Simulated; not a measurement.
# CeIn3: parallel and opposed starts

Does CeIn3 prefer parallel or opposed moments?

Program: an electronic-structure code. Level of theory: PBE with U = 6 eV on Ce f; plane-wave spin-polarised DFT, collinear, default PAW files, self-consistent single point. Results are calculated unless marked as measured.

Experimental background.

For CeIn3, cubic AuCu3 type (literature value), “Study of low-energy magnetic excitations in single-crystalline CeIn3 by inelastic neutron scattering” (2003, arxiv:cond-mat/0302487) quotes earlier work: moment (staggered ordered moment per Ce) 0.5 μB [literature value cited in the introduction].

In doubt: a part-filled 4f shell, where there is one, can sit in one of many states, so energies may not be the lowest and differences between runs may mislead.

## Step 1: The starting structure

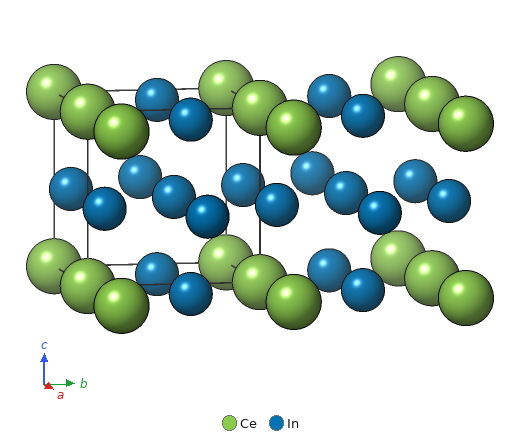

The starting structure, seen slightly off an axis (cerium green, indium blue). 2×2×1 cells are drawn. Some periodic images of atoms are drawn too.

Coordinates:

```cif
data_structure
_symmetry_space_group_name_H-M 'P 1'
_symmetry_Int_Tables_number 1
_cell_length_a 4.6907
_cell_length_b 4.6907
_cell_length_c 4.6907
_cell_angle_alpha 90.000
_cell_angle_beta 90.000
_cell_angle_gamma 90.000
_cell_volume 103.21
loop_
_atom_site_label
_atom_site_type_symbol
_atom_site_fract_x
_atom_site_fract_y
_atom_site_fract_z
_atom_site_occupancy
Ce1 Ce 0.00000 0.00000 0.00000 1
In2 In 0.00000 0.50000 0.50000 1
In3 In 0.50000 0.00000 0.50000 1
In4 In 0.50000 0.50000 0.00000 1
```

## Step 2: Run 1 (ferro +)

The first start has every moment pointing the same way.

The input, input.yaml:

```yaml
crystal:
  lattice:
    - [4.69074, 0.0, 0.0]
    - [0.0, 4.69074, 0.0]
    - [0.0, 0.0, 4.69074]
  atoms:
    - { symbol: Ce, position: [0.0, 0.0, 0.0], spin: 1.0 }
    - { symbol: In, position: [0.0, 0.5, 0.5] }
    - { symbol: In, position: [0.5, 0.0, 0.5] }
    - { symbol: In, position: [0.5, 0.5, 0.0] }
magnetization:
  spin_polarized: true
kpoints:
  mp_grid: { grid: [8, 8, 8] }
hamiltonian:
  xc: pbe
  hubbard: { sites: [{ species: Ce, l: f, u_eff: 6.0 }] }
scf:
  occupations: { method: fermi_dirac, width: 0.1 }
checkpoint:
  write: ground.run
  compress: false
  write_wavefunctions: false
  write_every: 100000
```

Started as:

```console
$ dft run input.yaml --threads 2 --pin off --max-ram 5120MiB --backend cpu --events-out ev --progress --plain --runs-dir out
```

Numbers of over 12 decimals in the logs are rounded to 6 here.

What it wrote:

```text
Ce: projections on atomic orbitals take those of the free atom [Kr 4d10] 4f1 5s2 5p6 5d1 6s2, of charge +0.00 (hamiltonian.pseudopotentials.projection_atoms); the dataset's partial waves leave at most 1.4e-5 of an orbital's norm unspanned inside its sphere
In: projections on atomic orbitals take those of the free atom [Kr] 4d10 5s2 5p1, of charge +0.00 (hamiltonian.pseudopotentials.projection_atoms); the dataset's partial waves leave at most 3.8e-6 of an orbital's norm unspanned inside its sphere
band count auto-derived: 36 (N_el = 51.0; filled up to band 26; 32 by the electrons, moments and atoms)
Engine: dft, aarch64-unknown-linux-gnu
Pseudopotentials: kind: paw
Pseudopotential: Ce, paw, valence charge 12, recommended cutoff 420 eV (normal), Ce.paw
Pseudopotential: In, paw, valence charge 13, recommended cutoff 420 eV (normal), In.paw
Functional definition: PBE
  parameter kappa = 0.804
  parameter beta = 0.066725
  exchange = pbe_x(kappa = kappa, mu = beta*pi^2/3)
  correlation = pbe_c(beta = beta)
Crystal: 4 atoms, lattice volume = 103.211 Å³
Basis set: ecut = 420 eV, 2007 PW (Γ)
Bands: 41, of which v1, the nominal top of the filled ones, is band 26 counted from 1 (25 counted from 0)
Symmetry: 48 space group operations
Space group: Pm-3m (ITA 221), of the structure as read, at distance tolerance 4.7e-5 Å
Magnetic group: BNS 221.92 (UNI 1594), of the structure as read, at distance tolerance 4.7e-5 Å
k-points: 35 of 512
Non-local potential: Ce, projectors of the file, l = 0: 3, l = 1: 2, l = 2: 2, l = 3: 3
Non-local potential: In, projectors of the file, l = 0: 2, l = 1: 2, l = 2: 2, l = 3: 2
PAW form: soft (Blöchl's): semilocal exchange-correlation on the pseudo side does not see the compensation charge
PAW one-centre angular grid: Ce, 590 points (default); XC on 64 Gauss nodes
PAW one-centre angular grid: In, 590 points (default); XC on 64 Gauss nodes
Initial density: superposition of atomic densities (chi_scale 0.1, normalization cell, long waves kept (reshape's long-wave potential 0.00 eV rms))
Initial wavefunctions: pseudopotential atomic-orbital guess
Functional: x = pbe(κ = 0.804, μ = 0.219515), c = pbe(β = 0.066725)
SCF iter   1: F=—  HF=-23371.929456 eV  |F-HF|=—  |Δ(HF+E_count)|=         —  Δρ=6.20e-2 (↑2.69e-2 ↓6.20e-2)  dr2=4.49e0  dr2_m=5.10e-1  M=1.014 μB ∫|m|=1.058 μB  β_m=0.30  ethr=3.10e-3  ⟨swp⟩=5.6  Hψ=12580  notcnv=0  defer=42
preconditioner: auto → Kerker (q_TF=auto, 2.426 Å⁻¹)  [metal: Δε(μ)=0.031 eV  Ē_g=14.358 eV  σ=0.100 eV  W_gap=0.08  n_scr=26 (ndim 8)  ℏωp=25.6 eV  f_vac=0.001  D(μ)=2.30/eV (n_scr^D=18)]
spin=Collinear: Kerker preconditioning applied to the charge; magnetization (m = ρ↑ − ρ↓) channel mixes plain (no charge-response kernel on spin).
SCF iter   2: F=—  HF=-23370.936344 eV  |F-HF|=—  |Δ(HF+E_count)|=   9.93e-1  Δρ=4.41e-2 (↑1.85e-2 ↓4.41e-2)  dr2=2.12e0  dr2_m=2.69e-1  M=1.018 μB ∫|m|=1.060 μB  β_m=0.61  ethr=3.10e-3  ⟨swp⟩=2.6  Hψ=4884  notcnv=0
SCF iter   3: F=—  HF=-23370.274934 eV  |F-HF|=—  |Δ(HF+E_count)|=   6.61e-1  Δρ=4.15e-3 (↑3.71e-3 ↓4.15e-3)  dr2=7.31e-2  dr2_m=2.37e-3  M=1.013 μB ∫|m|=1.060 μB  β_m=0.75  ethr=3.10e-3  ⟨swp⟩=3.1  Hψ=6411  notcnv=0  defer=1
SCF iter   4: F=—  HF=-23370.254751 eV  |F-HF|=—  |Δ(HF+E_count)|=   2.02e-2  Δρ=1.52e-3 (↑1.25e-3 ↓1.52e-3)  dr2=1.35e-2  dr2_m=8.99e-5  M=1.020 μB ∫|m|=1.060 μB  β_m=0.88  ethr=1.43e-4  ⟨swp⟩=2.1  Hψ=6212  notcnv=0
SCF iter   5: F=—  HF=-23370.251556 eV  |F-HF|=—  |Δ(HF+E_count)|=   3.19e-3  Δρ=3.05e-4 (↑3.05e-4 ↓3.00e-4)  dr2=1.16e-3  dr2_m=4.34e-7  M=1.026 μB ∫|m|=1.062 μB  β_m=0.92  ethr=2.64e-5  ⟨swp⟩=1.9  Hψ=3263  notcnv=0
SCF iter   6: F=—  HF=-23370.251765 eV  |F-HF|=—  |Δ(HF+E_count)|=   2.08e-4  Δρ=1.54e-4 (↑1.54e-4 ↓1.17e-4)  dr2=8.87e-5  dr2_m=1.00e-6  M=1.029 μB ∫|m|=1.063 μB  β_m=0.96  ethr=2.27e-6  ⟨swp⟩=2.0  Hψ=4860  notcnv=0
SCF iter   7: F=—  HF=-23370.251771 eV  |F-HF|=—  |Δ(HF+E_count)|=   6.59e-6  Δρ=3.23e-5 (↑3.23e-5 ↓3.03e-5)  dr2=5.05e-6  dr2_m=1.05e-8  M=1.030 μB ∫|m|=1.064 μB  β_m=0.98  ethr=1.74e-7  ⟨swp⟩=2.0  Hψ=4196  notcnv=0
Symmetry: 16 space group operations
k-points: 75 of 512
Initial density: handed on by an earlier stage of this run
SCF iter   1: F=—  HF=-23370.267082 eV  |F-HF|=—  |Δ(HF+E_count)|=         —  Δρ=1.30e-2 (↑1.30e-2 ↓5.69e-4)  dr2=3.45e-2  dr2_m=4.30e-2  M=1.019 μB ∫|m|=1.082 μB  ethr=1.96e-6  ⟨swp⟩=9.6  Hψ=38524  notcnv=0  defer=163
iteration 1: the SCF starts in the orbital order of the open f shells that the search before it chose, by its bands or by converging an SCF in each of two, with that order's moments; no other order was found more than 0.2 meV higher (one found slightly lower counts as degenerate)
preconditioner: auto → Kerker (q_TF=auto, 2.426 Å⁻¹)  [metal: Δε(μ)=0.042 eV  Ē_g=14.632 eV  σ=0.100 eV  W_gap=0.10  n_scr=26 (ndim 8)  ℏωp=25.6 eV  f_vac=0.001  D(μ)=1.60/eV (n_scr^D=6)]
spin=Collinear: Kerker preconditioning applied to the charge; magnetization (m = ρ↑ − ρ↓) channel mixes plain (no charge-response kernel on spin).
SCF iter   2: F=—  HF=-23370.272632 eV  |F-HF|=—  |Δ(HF+E_count)|=   5.55e-3  Δρ=7.76e-4 (↑3.81e-4 ↓7.76e-4)  dr2=7.94e-4  dr2_m=1.68e-4  M=1.019 μB ∫|m|=1.096 μB  β_m=0.30  ethr=1.96e-6  ⟨swp⟩=3.1  Hψ=18834  notcnv=1
SCF iter   3: F=—  HF=-23370.272638 eV  |F-HF|=—  |Δ(HF+E_count)|=   5.60e-6  Δρ=5.78e-4 (↑2.54e-4 ↓5.78e-4)  dr2=4.11e-4  dr2_m=9.30e-5  M=1.019 μB ∫|m|=1.097 μB  β_m=0.64  ethr=1.56e-6  ⟨swp⟩=1.5  Hψ=6233  notcnv=0
SCF iter   4: F=—  HF=-23370.272699 eV  |F-HF|=—  |Δ(HF+E_count)|=   6.14e-5  Δρ=8.03e-5 (↑3.40e-5 ↓8.03e-5)  dr2=1.06e-5  dr2_m=2.02e-6  M=1.019 μB ∫|m|=1.100 μB  β_m=0.79  ethr=8.06e-7  ⟨swp⟩=2.0  Hψ=10005  notcnv=0
SCF iter   5: F=—  HF=-23370.272702 eV  |F-HF|=—  |Δ(HF+E_count)|=   3.02e-6  Δρ=1.23e-5 (↑7.71e-6 ↓1.23e-5)  dr2=4.38e-7  dr2_m=2.16e-8  M=1.019 μB ∫|m|=1.101 μB  β_m=0.90  ethr=2.08e-8  ⟨swp⟩=2.0  Hψ=10039  notcnv=0
SCF iter   6: F=-23370.272702 eV  HF=-23370.272702 eV  |F-HF|=9.86e-9  |Δ(HF+E_count)|=   3.43e-8  Δρ=3.12e-6 (↑2.22e-6 ↓3.12e-6)  dr2=3.77e-8  dr2_m=1.20e-9  M=1.019 μB ∫|m|=1.101 μB  ethr=1.96e-10  ⟨swp⟩=5.2  Hψ=23928  notcnv=0
SCF 1 converged in 6 iterations: F = -23370.272702 eV  dr2 = 3.77e-8
  greatest PAW one-centre occupation: 0.981 electrons in one spin orbital (limit 2), on the In atom at site 3 (counted from 0), in its partial waves of l = 2
SCF converged after 13 iterations (7 of them in the search for the orbital order of the open f shells)
Magnetization: 1.0185 μB (26.0093 up, 24.9907 down)
Absolute magnetization: 1.0833 μB (∫|ρ↑−ρ↓|, with the PAW one-centre terms)
Spin contamination: 0.0751 ħ² per cell (⟨S²⟩ above its minimum at these occupations)
Per-site moments (μB) at R_I (Å): [(0.998837, 1.368202), (-0.000900697, 1.368202), (-0.00729575, 1.368202), (-0.000900697, 1.368202)]
Free energy (F): -23370.272702 eV
Harris-Foulkes:  -23370.272702 eV  (|F-HF|=9.86e-9)
Internal energy: -23370.217870 eV  (E = F + TS)
E sigma→0 (E₀):  -23370.245286 eV
Entropy (-TS):   -0.054832 eV (-13.708 meV/atom)
Fermi energy:    12.073320 eV
--- Per-component energies (eV) ---
  E_band       = -33.635747
  E_kinetic    = 1098.192376
  E_local      = -3504.260773  (includes V_loc(G=0)·N_el)
  E_nonlocal   = 1058.701005
  E_hartree    = 1366.068639
  E_xc         = -871.369339
  E_vxc        = -548.435943  (∫ρ·V_xc dr)
  E_hubbard    = 0.173595  (on-site DFT+U / exact-exchange correction)
  E_vhub       = -2.748157  (the Hubbard potential's part of the band-sum identity)
  E_paw        = -17939.116602  (= ΣΔE_a)
  E_vpaw       = -867.224838  (= ΣTr[D̂ρ^β])
  E_aug_tail   = 0.000077  (compensation charges beyond the density's cutoff)
  E_ewald      = -4578.606847
  E_smearing   = -0.054832  (= −TS)
  E_closure    = 0.000000  (closes the sum)
  Σ components = -23370.272702   (vs F -23370.272702, Δ=0.00e0)
--- Band table (eV; the first three rows and the last of 150) ---
  k-point 0 ↑: bands = [... 22 lower, 9.0200, 10.9238, 10.9238, 10.9259, 14.0679, 14.0679, 14.1299, 14.5912, ... 11 higher]
  k-point 1 ↑: bands = [... 22 lower, 9.1128, 10.8840, 10.8853, 11.3107, 13.7626, 13.8461, 13.8702, 14.0780, ... 11 higher]
  k-point 2 ↑: bands = [... 22 lower, 9.4009, 10.7527, 10.7611, 12.0775, 12.6472, 13.5375, 13.7128, 14.1028, ... 11 higher]
  k-point 74 ↓: bands = [... 22 lower, 8.5875, 10.5780, 10.5780, 10.5810, 15.2686, 15.4899, 15.5567, 15.7279, ... 11 higher]
Occupation matrices written to <dir>
```

The job ended after 83 s (2 threads of Arm Neoverse N1, shared host; peak memory 0.74 GiB; 2.7 min of CPU time).

Site moment by atom:

```csv
atom,site moment (μB)
Ce1,0.999
In2,-0.001
In3,-0.007
In4,-0.001
```

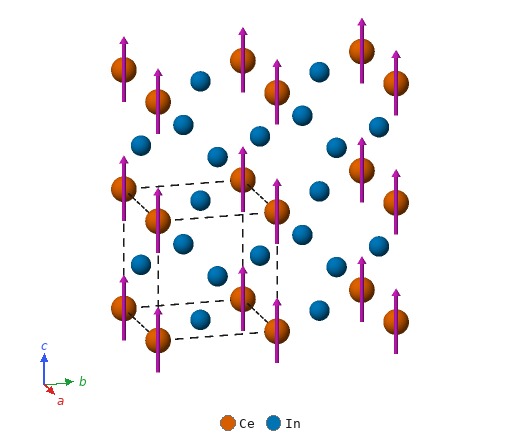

Site moment as arrows, the longest 0.999 μB. Up and down stand for the sign. Arrows give size and sign along the axis of quantisation, drawn up and down the page. 1×2×2 cells are drawn. Some periodic images of atoms are drawn too.

The run ends ferromagnetic, with moments up to 0.999 μB.

## Step 3: Start 2: antiferro q=(1/2,1/2,1/2) +−

Wavevectors q are in fractions of the reciprocal vectors of the first cell as typed.

Opposed moments come next; the k mesh has the same density, so that energies compare.

To compare like with like, the orbital state of the lowest run so far is carried over.

The cell is doubled to 8 atoms to hold this order.

The input, input.yaml:

```yaml
crystal:
  lattice:
    - [9.38148, 0.0, 0.0]
    - [4.69074, 4.69074, 0.0]
    - [4.69074, 0.0, 4.69074]
  atoms:
    - { symbol: Ce, position: [0.0, 0.0, 0.0], spin: 1.0 }
    - { symbol: Ce, position: [0.5, 0.0, 0.0], spin: -1.0 }
    - { symbol: In, position: [0.5, 0.5, 0.5] }
    - { symbol: In, position: [0.0, 0.5, 0.5] }
    - { symbol: In, position: [0.0, 0.0, 0.5] }
    - { symbol: In, position: [0.5, 0.0, 0.5] }
    - { symbol: In, position: [0.0, 0.5, 0.0] }
    - { symbol: In, position: [0.5, 0.5, 0.0] }
magnetization:
  spin_polarized: true
kpoints:
  mp_grid: { grid: [4, 8, 8] }
hamiltonian:
  xc: pbe
  hubbard:
    occupation_matrices:
      a0_more:
        matrix:
          - [0.0029, 0.0, 0.0, -0.0001, 0.0, 0.0, 0.0]
          - [0.0, 0.0043, 0.0, 0.0, 0.0, 0.001, 0.0]
          - [0.0, 0.0, 0.6179, 0.0, 0.0, 0.0, -0.4763]
          - [-0.0001, 0.0, 0.0, 0.005, 0.0, 0.0, 0.0]
          - [0.0, 0.0, 0.0, 0.0, 0.003, 0.0, 0.0]
          - [0.0, 0.001, 0.0, 0.0, 0.0, 0.0036, 0.0]
          - [0.0, 0.0, -0.4763, 0.0, 0.0, 0.0, 0.3719]
      a0_less:
        matrix:
          - [0.0026, 0.0, 0.0, 0.0, 0.0, 0.0, 0.0]
          - [0.0, 0.0037, 0.0, 0.0, 0.0, 0.0008, 0.0]
          - [0.0, 0.0, 0.0033, 0.0, 0.0, 0.0, -0.0004]
          - [0.0, 0.0, 0.0, 0.0044, 0.0, 0.0, 0.0]
          - [0.0, 0.0, 0.0, 0.0, 0.0028, 0.0, 0.0]
          - [0.0, 0.0008, 0.0, 0.0, 0.0, 0.0033, 0.0]
          - [0.0, 0.0, -0.0004, 0.0, 0.0, 0.0, 0.0031]
    sites:
      - { site: 0, l: f, u_eff: 6.0, starting_ns: [{ spin: up, occupation_matrix: a0_more }, { spin: down, occupation_matrix: a0_less }] }
      - { site: 1, l: f, u_eff: 6.0, starting_ns: [{ spin: up, occupation_matrix: a0_less }, { spin: down, occupation_matrix: a0_more }] }
scf:
  occupations: { method: fermi_dirac, width: 0.1 }
  lower_state_search: "off"
checkpoint:
  write: ground.run
  compress: false
  write_wavefunctions: false
  write_every: 100000
```

What it wrote:

```text
Warning: crystal.symmetry: narrowed to the stabiliser of the occupation matrices — unitary ops 48 → 8, anti-unitary 48 → 8; lowered by the specified shells (site 0, l: f), (site 1, l: f); largest admitted image defect 2.2e-16, smallest excluded 7.5e-5 — at a rounding scale rather than a splitting's, so precision (not physics) most likely lowered the group: (i) a fixed point transcribed at too few decimals — re-emit the block at full precision (to 7 decimals or more, rounded to nearest) from a symmetrised source (a converged report's `n_mat` / `n_mat_spinor`) (of a frozen-density pass: in the run whose state it reads); [rest of the remark cut]
[...]
band count auto-derived: 70, from the close of a first SCF at 63 (N_el = 102.0; filled up to band 51; 63 by the electrons, moments and atoms)
[...]
Crystal: 8 atoms, lattice volume = 206.421 Å³
Basis set: ecut = 420 eV, 4015 PW (Γ)
Bands: 63, of which v1, the nominal top of the filled ones, is band 51 counted from 1 (50 counted from 0)
Symmetry: 8 space group operations
k-points: 63 of 256
[...]
Starting moments: Σ|m| = 2 μB on 2 of 8 sites
[...]
SCF iter   1: F=—  HF=-46743.091784 eV  |F-HF|=—  |Δ(HF+E_count)|=         —  Δρ=5.10e-2 (↑5.10e-2 ↓5.10e-2)  dr2=9.77e0  dr2_m=6.51e-1  M=0.000 μB ∫|m|=1.716 μB  β_m=1.00  ethr=3.10e-3  ⟨swp⟩=9.7  Hψ=16395  notcnv=0  defer=8
[...]
SCF iter   5: F=—  HF=-46740.499799 eV  |F-HF|=—  |Δ(HF+E_count)|=   3.03e-2  Δρ=2.04e-3 (↑2.04e-3 ↓2.04e-3)  dr2=1.83e-2  dr2_m=1.66e-4  M=0.000 μB ∫|m|=2.204 μB  β_m=0.30  ethr=1.10e-4  ⟨swp⟩=4.4  Hψ=8923  notcnv=0  defer=61
[...]
spin-set hold released at iteration 5 (site moments contracting): the magnetisation degrees of freedom join the quasi-Newton model from the next iteration; the mixer history was flushed
SCF iter   6: F=—  HF=-46740.522341 eV  |F-HF|=—  |Δ(HF+E_count)|=   2.25e-2  Δρ=1.47e-3 (↑1.47e-3 ↓1.47e-3)  dr2=1.09e-2  dr2_m=5.17e-5  M=0.000 μB ∫|m|=2.202 μB  β_m=0.65  ethr=1.79e-5  ⟨swp⟩=2.5  Hψ=4398  notcnv=0  defer=57
[...]
SCF iter  11: F=-46740.544559 eV  HF=-46740.544559 eV  |F-HF|=5.93e-9  |Δ(HF+E_count)|=   2.68e-8  Δρ=1.39e-6 (↑1.39e-6 ↓1.39e-6)  dr2=2.07e-8  dr2_m=9.21e-11  M=0.000 μB ∫|m|=2.196 μB  ethr=9.80e-11  ⟨swp⟩=17.2  Hψ=21737  notcnv=0
SCF 1, on 63 bands, converged in 11 iterations: F = -46740.544559 eV; the run's SCF on all bands comes behind
[...]
The result of the SCF on 63 bands, without forces or a stress, told ahead of the SCF on all bands, whose result is the run's:
SCF converged after 11 iterations
Magnetization: 0.0000 μB (51.0000 up, 51.0000 down)
Absolute magnetization: 2.1655 μB (∫|ρ↑−ρ↓|, with the PAW one-centre terms)
[...]
Per-site moments (μB) at R_I (Å): [(1.002910, 1.368202), (-1.002910, 1.368202), (1.2506152109596738e-17, 1.368202), (-1.2506152109596738e-17, 1.368202), (1.643343012374813e-16, 1.368202), (-1.643343012374813e-16, 1.368202), (1.6049633327681765e-16, 1.368202), (-1.6049633327681765e-16, 1.368202)]
Free energy (F): -46740.544559 eV
[...]
Internal energy: -46740.435338 eV  (E = F + TS)
E sigma→0 (E₀):  -46740.489949 eV
Entropy (-TS):   -0.109221 eV (-13.653 meV/atom)
Fermi energy:    12.072971 eV
[...]
--- Specified on-site occupations, and those of the state reported ---
  electrons in the specified blocks: 2.0636 specified, 2.0636 found
  site 1 (l=f) ↓: largest change of an orbital's occupation 0.0002; electrons 1.0086 specified, 1.0091 found; spectral distance 0.0002
  site 0 (l=f) ↑: largest change of an orbital's occupation 0.0002; electrons 1.0086 specified, 1.0091 found; spectral distance 0.0002
[...]
--- Band table (eV; the first three rows and the last of 126) ---
  k-point 0 ↑: bands = [... 47 lower, 10.5593, 10.5593, 10.9327, 10.9327, 10.9330, 14.1353, 14.1869, 14.1869, ... 8 higher]
  k-point 1 ↑: bands = [... 47 lower, 10.6654, 10.6658, 10.8930, 10.8977, 11.3276, 13.7787, 13.8860, 13.9114, ... 8 higher]
  k-point 2 ↑: bands = [... 47 lower, 10.7637, 10.7717, 10.9599, 10.9763, 12.1049, 12.6647, 13.5547, 13.6927, ... 8 higher]
  k-point 62 ↓: bands = [... 47 lower, 10.9012, 11.0016, 12.1737, 12.2326, 12.7313, 12.8620, 13.0456, 13.1144, ... 8 higher]
Bands: 70, of which v1, the nominal top of the filled ones, is band 51 counted from 1 (50 counted from 0)
[...]
Starting moments: Σ|m| = 2 μB on 2 of 8 sites; this step starts from the density that it was given
iter 1 solved again at ethr=1.09e-8 eV; its pass at ethr=3.10e-3 eV (dr2=1.11e-5 eV) is discarded
[...]
SCF iter   2: F=-46740.544559 eV  HF=-46740.544559 eV  |F-HF|=2.16e-9  |Δ(HF+E_count)|=   6.81e-9  Δρ=1.12e-6 (↑1.12e-6 ↓1.12e-6)  dr2=1.32e-8  dr2_m=4.36e-11  M=0.000 μB ∫|m|=2.196 μB  ethr=2.01e-11  ⟨swp⟩=8.3  Hψ=16885  notcnv=0
SCF 2 converged in 2 iterations: F = -46740.544559 eV  dr2 = 1.32e-8
SCF converged after 13 iterations (11 of them on 63 bands)
Magnetization: 0.0000 μB (51.0000 up, 51.0000 down)
Absolute magnetization: 2.1655 μB (∫|ρ↑−ρ↓|, with the PAW one-centre terms)
[...]
Per-site moments (μB) at R_I (Å): [(1.002910, 1.368202), (-1.002910, 1.368202), (1.8977027966509408e-16, 1.368202), (-1.8977027966509408e-16, 1.368202), (6.652215531161124e-17, 1.368202), (-6.652215531161124e-17, 1.368202), (2.4478788438148785e-16, 1.368202), (-2.4478788438148785e-16, 1.368202)]
Free energy (F): -46740.544559 eV
[...]
Internal energy: -46740.435338 eV  (E = F + TS)
E sigma→0 (E₀):  -46740.489949 eV
Entropy (-TS):   -0.109221 eV (-13.653 meV/atom)
Fermi energy:    12.072976 eV
[...]
--- Specified on-site occupations, and those of the state reported ---
  electrons in the specified blocks: 2.0636 specified, 2.0636 found
[...]
--- Band table (eV; the first three rows and the last of 126) ---
  k-point 0 ↑: bands = [... 47 lower, 10.5593, 10.5593, 10.9327, 10.9327, 10.9330, 14.1353, 14.1869, 14.1870, ... 15 higher]
  k-point 1 ↑: bands = [... 47 lower, 10.6654, 10.6658, 10.8930, 10.8977, 11.3276, 13.7787, 13.8860, 13.9114, ... 15 higher]
  k-point 2 ↑: bands = [... 47 lower, 10.7637, 10.7717, 10.9599, 10.9763, 12.1049, 12.6647, 13.5548, 13.6927, ... 15 higher]
  k-point 62 ↓: bands = [... 47 lower, 10.9012, 11.0016, 12.1737, 12.2326, 12.7313, 12.8620, 13.0456, 13.1144, ... 15 higher]
Occupation matrices written to <dir>
```

Wall time 2.8 min (2 threads); peak memory 1.7 GiB.

Site moment by atom:

```csv
atom,site moment (μB)
Ce1,1.00
Ce2,-1.00
In3,0.00
In4,0.00
In5,0.00
In6,0.00
In7,0.00
In8,0.00
```

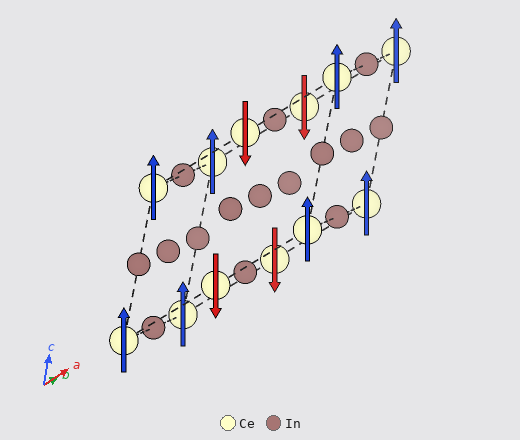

Site moment as arrows, the longest 1.00 μB. Up and down stand for the sign. Arrows give size and sign along the axis of quantisation, drawn up and down the page. The two directions have two colours. Some periodic images of atoms are drawn too.

The run ends antiferromagnetic, with moments up to 1.00 μB, 0.106 meV an atom above the first run in free energy.

(Part 1 of 2 ends here.)

[Logs and program files are shortened in this print: banners, set-up blocks, solver, clock and traceback lines can be left out without a mark of their own.]

[Logs are printed without paths, hosts, clocks, repeated set-up lines and the standing remarks that a program may print on its own settings, such as how far it seeks lower states.]

[Hosts, paths, dates, database ids (printed as entryN), source tags and the programs' standing remarks are cut or masked in the printed files.]

[Where a cell is said to come from a database of computed structures, the database is the Materials Project.]
